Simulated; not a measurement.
# LuH2 (Fm-3m): relaxations under a series of pressures, by script

How does LuH2 (Fm-3m) give way under pressure? The task is relaxations under a series of pressures, for LuH2 (Fm-3m).

All numbers are computed with the Python package of the program. Level of theory: DFT PBEsol, plane waves, PAW.

**1. Starting point**

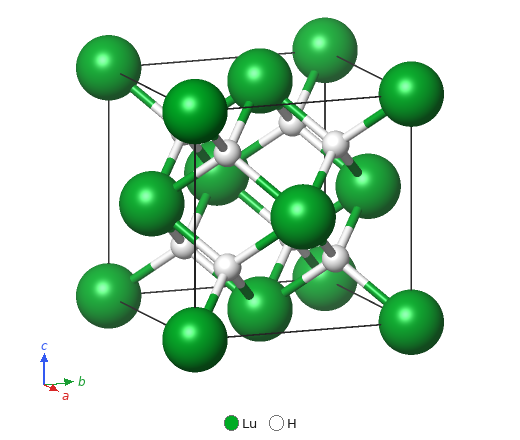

The structure that the script starts from, seen slightly off an axis (lutetium green, hydrogen white). The cell is the conventional one. Atoms on cell faces are repeated.

The script holds or builds the structure itself.

**2. The script**

The input, compress_luh2.py:

```python
'''Volume and enthalpy of LuH2 against pressure.'''

import warnings

import dft as az
import numpy as np
import pandas as pd

params = {
    'xc': 'pbesol',
    'occupations': 'fermi_dirac',
    'sigma': 0.1,
    'k_length': 31,
}

def edges_and_angles(cell):
    cell = np.asarray(cell)
    a, b, c = np.linalg.norm(cell, axis=1)
    cosines = cell[1] @ cell[2] / (b * c), cell[0] @ cell[2] / (a * c), cell[0] @ cell[1] / (a * b)
    return (a, b, c, *np.degrees(np.arccos(cosines)))

warnings.simplefilter('ignore', az.DeckWarning)

xtal = (
    az.Lattice.of((0.0, 2.5165, 2.5165), (2.5165, 0.0, 2.5165), (2.5165, 2.5165, 0.0))
    .atom('Lu', (0.0, 0.0, 0.0))
    .atom('H', (0.25, 0.25, 0.25))
    .atom('H', (0.75, 0.75, 0.75))
)

base = (
    xtal.calculation()
    .basis(18 * az.Ha)
    .functional(params['xc'])
    .occupations(params['occupations'], width=params['sigma'])
    .kpoints(length=params['k_length'])
)

# H = F + PV, with 1 GPa A^3 = 1/160.21766 eV
rows = []
for pressure in [-2, 0, 2, 5, 10]:
    res = base.relax(cell=True, pressure=pressure, force_tolerance=0.02).run(threads=1)
    cell = res.lattice.cell_ang
    n_atoms = len(res.lattice.sites)
    volume = abs(np.linalg.det(cell)) / n_atoms
    enthalpy = res.report['free_energy_ev'] / n_atoms + pressure * volume / 160.21766
    rows.append((pressure, volume, enthalpy, *edges_and_angles(cell)))
    print(f'{pressure} GPa done: {volume:.4f} A^3/atom')

table = pd.DataFrame(rows, columns=['P_GPa', 'V_A3_atom', 'H_eV_atom', 'a', 'b', 'c', 'alpha', 'beta', 'gamma'])
print(table.round(4).to_string(index=False))
p, v = np.array([row[0] for row in rows], float), np.array([row[1] for row in rows])
print('mean bulk modulus between rows (GPa):', np.round(-np.diff(p) / np.diff(np.log(v)), 1))
```

**3. What the engine is handed**

The engine receives this input (first run):

```yaml
crystal:
  lattice:
    - [0.0, 2.5165, 2.5165]
    - [2.5165, 0.0, 2.5165]
    - [2.5165, 2.5165, 0.0]
  atoms:
    - { symbol: Lu, position: [0.0, 0.0, 0.0] }
    - { symbol: H, position: [0.25, 0.25, 0.25] }
    - { symbol: H, position: [0.75, 0.75, 0.75] }
basis:
  ecutwfc: 489.804952427784
kpoints:
  mp_grid:
    grid: [11, 11, 11]
hamiltonian:
  xc: pbesol
scf:
  occupations:
    method: fermi_dirac
    width: 0.1
relax:
  f_tol: 0.02
  cell:
    p_target: -2.0
```

**4. The run**

Launch:

```bash
$ python compress_luh2.py
```

Log:

```text
-2 GPa done: 10.3751 A^3/atom
0 GPa done: 10.1582 A^3/atom
2 GPa done: 9.9614 A^3/atom
5 GPa done: 9.6940 A^3/atom
10 GPa done: 9.3164 A^3/atom
 P_GPa  V_A3_atom  H_eV_atom      a      b      c  alpha  beta  gamma
    -2    10.3751 -4881.7820 3.5308 3.5308 3.5308   60.0  60.0   60.0
     0    10.1582 -4881.6539 3.5060 3.5060 3.5060   60.0  60.0   60.0
     2     9.9614 -4881.5284 3.4833 3.4833 3.4833   60.0  60.0   60.0
     5     9.6940 -4881.3444 3.4518 3.4518 3.4518   60.0  60.0   60.0
    10     9.3164 -4881.0480 3.4064 3.4064 3.4064   60.0  60.0   60.0
mean bulk modulus between rows (GPa): [ 94.7 102.2 110.3 125.8]
```

Wall time 71 s (1 thread of Arm Neoverse V1, shared host); peak memory 0.43 GiB.

**5. Run by run**

The 5 runs, in the order started:

```csv
run,pressure asked (GPa),energy from run 2 (meV/atom),final volume (Å³/atom),pressure (GPa),SCF cycles in all,CPU time (s)
1,-2,1.40,10.38,-2.01,34,13
2,0,0.00,10.16,-0.02,36,13
3,2,1.18,9.96,1.97,37,14
4,5,6.93,9.69,4.99,39,16
5,10,24.39,9.32,9.98,34,14
```

Energies are free energies F = E - TS of the smeared occupations. 

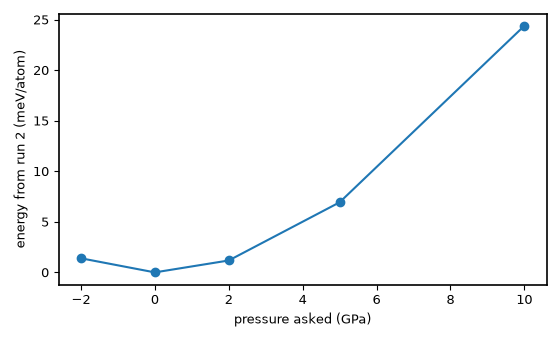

Energy against pressure asked; lines join the points.

**6. How the relaxation of run 1 went**

The steps of the relaxation:

| step | energy from step 1 (eV/cell) | largest force component (eV/Å) | pressure (GPa) | volume (Å³) |
| --- | --- | --- | --- | --- |
| 1 | 0.0000 | 0.0000 | -4.05 | 31.87 |
| 2 | -0.0143 | 0.0000 | 2.24 | 29.81 |
| 3 | -0.0138 | 0.0000 | -2.13 | 31.17 |
| 4 | -0.0144 | 0.0000 | -2.00 | 31.13 |
| 5 | -0.0142 | 0.0000 | -2.01 | 31.13 |

Step 1 is the start. Step 5 repeats the geometry before it on a plane-wave basis chosen anew for that cell, so its energy need not be comparable with the rows above. Step 2 was tried and not accepted.

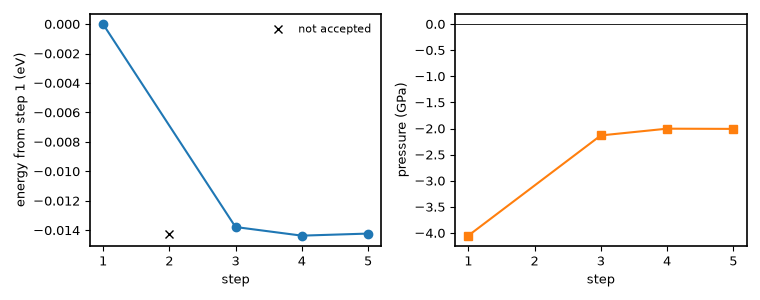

Energy and pressure along the relaxation.

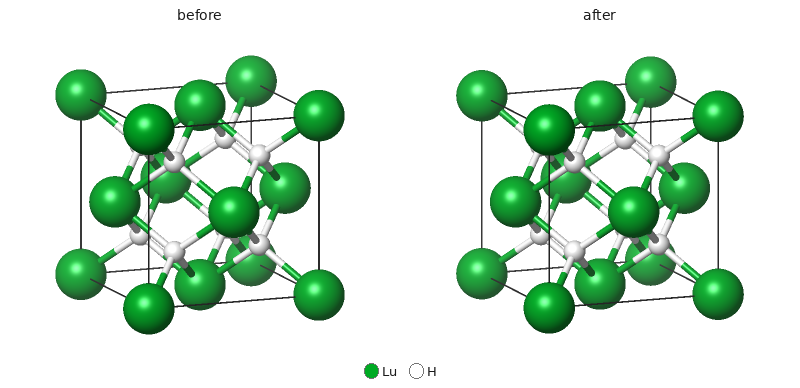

Before and after, at one scale. The change is too small to see at this scale.

Lengths and angles in the start's conventional setting:

«Before» is this run's own start.

|  | before | after | change |
| --- | --- | --- | --- |
| a (Å) | 5.033 | 4.993 | -0.8 % |
| b (Å) | 5.033 | 4.993 | -0.8 % |
| c (Å) | 5.033 | 4.993 | -0.8 % |
| volume (Å³/atom) | 10.62 | 10.38 | -2.3 % |
| shortest distance (Å) | 2.179 | 2.162 | -0.8 % |
| space group (0.01 Å) | Fm-3m | Fm-3m | same |

The run keeps the 48 symmetry operations of the start, so it could not have lowered the symmetry.

Under a set pressure the enthalpy E + pV is minimised, so E itself may rise.

**7. How the relaxation of run 5 went**

Relaxation path:

```csv
step,energy from step 1 (eV/cell),largest force component (eV/Å),pressure (GPa),volume (Å³)
1,0.0000,0.0000,-4.05,31.87
2,0.0902,0.0000,12.57,27.44
3,0.0486,0.0000,9.56,28.04
4,0.0541,0.0000,9.99,27.95
5,0.0548,0.0000,9.98,27.95
```

Step 1 is the start. Step 5 repeats the geometry before it on a plane-wave basis chosen anew for that cell, so its energy need not be comparable with the rows above.

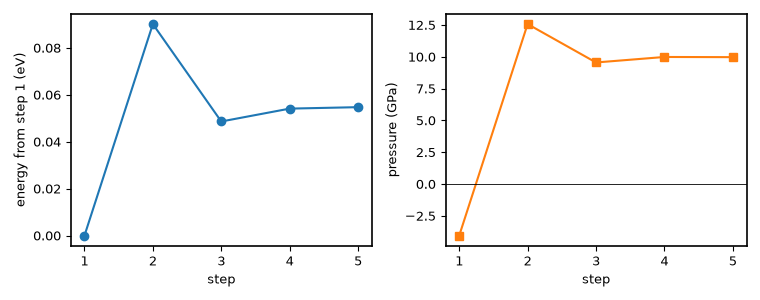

Energy and pressure along the relaxation.

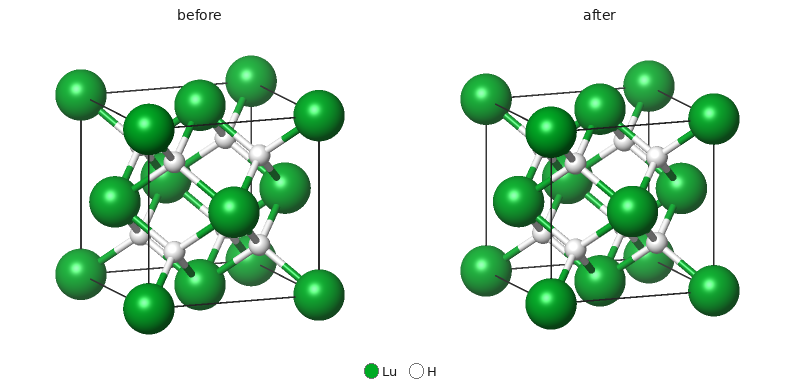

The structure before (left) and after (right) the relaxation, drawn at the same scale.

Lengths and angles in the start's conventional setting:

«Before» is this run's own start.

|  | before | after | change |
| --- | --- | --- | --- |
| a (Å) | 5.033 | 4.817 | -4.3 % |
| b (Å) | 5.033 | 4.817 | -4.3 % |
| c (Å) | 5.033 | 4.817 | -4.3 % |
| volume (Å³/atom) | 10.62 | 9.32 | -12.3 % |
| shortest distance (Å) | 2.179 | 2.086 | -4.3 % |
| space group (0.01 Å) | Fm-3m | Fm-3m | same |

Forces and stress were held to the start's 48 operations: a distortion of lower symmetry was not tested.

Under a set pressure the enthalpy E + pV is minimised, so E itself may rise.

**8. What came out**

| quantity | value |
| --- | --- |
| bulk modulus between neighbouring pressures | 94.7 to 125.8 GPa |
| runs compared | 5 |
| range of energy | 24.39 meV/atom |

The crystal stiffens as it is compressed. The volume falls from 10.38 Å³ an atom at -2 GPa to 9.32 at 10 GPa, by 10.2 %. Between -2 and 0 GPa, -V dP/dV is about 95 GPa, a mean over that step. In run 1, over 2 moves the cell shrank by 2.3 % in volume under the -2 GPa asked, and the space group stayed Fm-3m. In run 5, the volume shrank by 12.3 % over 3 moves under the 10 GPa asked, and the space group stayed Fm-3m. Notes:
- At a fixed pressure a relaxation lowers the enthalpy F + PV, while F alone can rise.
- Edges and angles that the script prints are those of the cell as typed, here a primitive one.
- Symmetry holds the cell in this phase, so another phase that may be stable under pressure is not reached.
